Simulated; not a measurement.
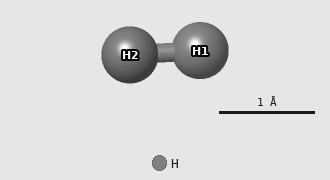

Figure 1. The starting structure (ball-and-stick view, seen at a tilt; atoms are numbered from 1 in the order of the input). Bond lengths as drawn: H–H 0.75 Å.

# H$_{2}$: geometry relaxation

- system: H$_{2}$
- method: RKS PBE0-D4/def2-TZVP

Figures and captions count atoms from 1; the log counts them from 0 in places.

**Input**
```yaml
crystal:
  periodic: [false, false, false]
  atoms:
    - {symbol: H, position_ang: [0.363108, 0.737470, 2.212564]}
    - {symbol: H, position_ang: [0.426048, 0.002671, 2.346155]}
basis:
  gaussian: {orbitals: def2-TZVP}
hamiltonian: {xc: pbe0, dispersion: d4}
relax: {f_tol: 0.005, max_steps: 200}
```

Run as:
```bash
dft run in.yaml --threads 8 --pin off --events-out ev --progress --plain --max-ram 19148MiB
```

**Log**
```
Functional definition: PBE0
  name "PBE0"
  cite "Adamo & Barone, J. Chem. Phys. 110, 6158 (1999) doi:10.1063/1.478522"
  cite "Perdew, Burke & Ernzerhof, Phys. Rev. Lett. 77, 3865 (1996) doi:10.1103/PhysRevLett.77.3865"
  parent pbe
  parameter a = 0.25
  parameter kappa = 0.804
  parameter beta = 0.06672455060314922
  exchange = (1 - a)*pbe_x(kappa = kappa, mu = beta*pi^2/3) + a*exact_x
  correlation = pbe_c(beta = beta)
88 factors; their error is unknown
mean field evaluation 1: about -31.7051 eV, gradient 5.0e0 eV
mean field evaluation 2: about -31.7886 eV, gradient 7.3e-1 eV
mean field evaluation 4: about -31.7884 eV, gradient 5.9e-2 eV
mean field evaluation 8: about -31.7884 eV, gradient 1.7e-5 eV
mean field -31.78844737 eV, -1.1682038940 hartree, gradient 1.7e-5 eV, S^2 0.000000; 0 other end points of the search recorded, 0 dependent functions left out
the calculation of the forces begins
reference -31.78846326 eV, -1.1682044778 hartree; 1, 1 occupied and 11, 11 virtual orbitals, 88 factors
relax step   1: F+E_penalty+E_count = -31.79005510 eV  Δ(F+E_penalty+E_count) = +0.000e0 eV  max|allowed force component| = 1.182e-1 eV/Å  Δτ_max = 0.0000 Å  (15 SCF iters, accepted)
these checks for a lower state are left out or cut short: starts, cluster_reference, orbital_swaps, neighbouring_geometries, increment
88 factors; their error is unknown
mean field evaluation 16: about -31.7887 eV, gradient 8.2e-6 eV
mean field -31.78865266 eV, -1.1682114381 hartree, gradient 8.2e-6 eV, S^2 0.000000; 0 other end points of the search recorded, 0 dependent functions left out
the calculation of the forces begins
reference -31.78866852 eV, -1.1682120211 hartree; 1, 1 occupied and 11, 11 virtual orbitals, 88 factors
relax step   2: F+E_penalty+E_count = -31.79025922 eV  Δ(F+E_penalty+E_count) = -2.041e-4 eV  max|allowed force component| = 2.321e-3 eV/Å  Δτ_max = 0.0017 Å  (18 SCF iters, accepted)
88 factors; their error is unknown
mean field -31.78865266 eV, -1.1682114381 hartree, gradient 8.1e-6 eV, S^2 0.000000; 1 other end points of the search recorded, 0 dependent functions left out
the calculation of the forces begins
reference -31.78866852 eV, -1.1682120211 hartree; 1, 1 occupied and 11, 11 virtual orbitals, 88 factors
Total energy: -31.79027508 eV, -1.1682710611 hartree
Atom 0 at     0.363247     0.735848     2.212859 Å, force     0.000199    -0.002321     0.000422 eV/Å
Atom 1 at     0.425909     0.004293     2.345860 Å, force    -0.000199     0.002321    -0.000422 eV/Å
Dipole moment:     0.000000    -0.000000     0.000000 e Å
```

**Trajectory as extended XYZ (Å, eV, eV/Å), 2 frames, from step=1 to step=2**
```
2
Properties=species:S:1:pos:R:3:forces:R:3 step=1 energy=-31.79005
H     0.3631    0.7375    2.2126    0.0101  -0.1182   0.0215
H     0.4260    0.0027    2.3462   -0.0101   0.1182  -0.0215
2
Properties=species:S:1:pos:R:3:forces:R:3 step=2 energy=-31.79026
H     0.3632    0.7358    2.2129    0.0002  -0.0023   0.0004
H     0.4259    0.0043    2.3459   -0.0002   0.0023  -0.0004
```

**Summary**

| quantity | value |
| --- | --- |
| outcome | converged |
| total energy | −31.7903 eV |
| mean-field energy | −31.7887 eV |
| dispersion energy | −0.0016 eV |
| SCF solution under orbital rotations | stable |
| largest force (length of the vector) at the end | 0.002 eV/Å |
| dipole moment | 0.00 D |
| hardware | 8 threads of Intel Xeon @ 2.50GHz, 180 GiB of memory available, shared host |
| peak memory | 0.66 GiB |

The PBE0-D4/def2-TZVP relaxation behind this (2 atoms in its input) needed 0.3 s of wall time on 8 threads of Intel Xeon at 2.5 GHz. The machine was shared, so the time is rough. The program was a development build.
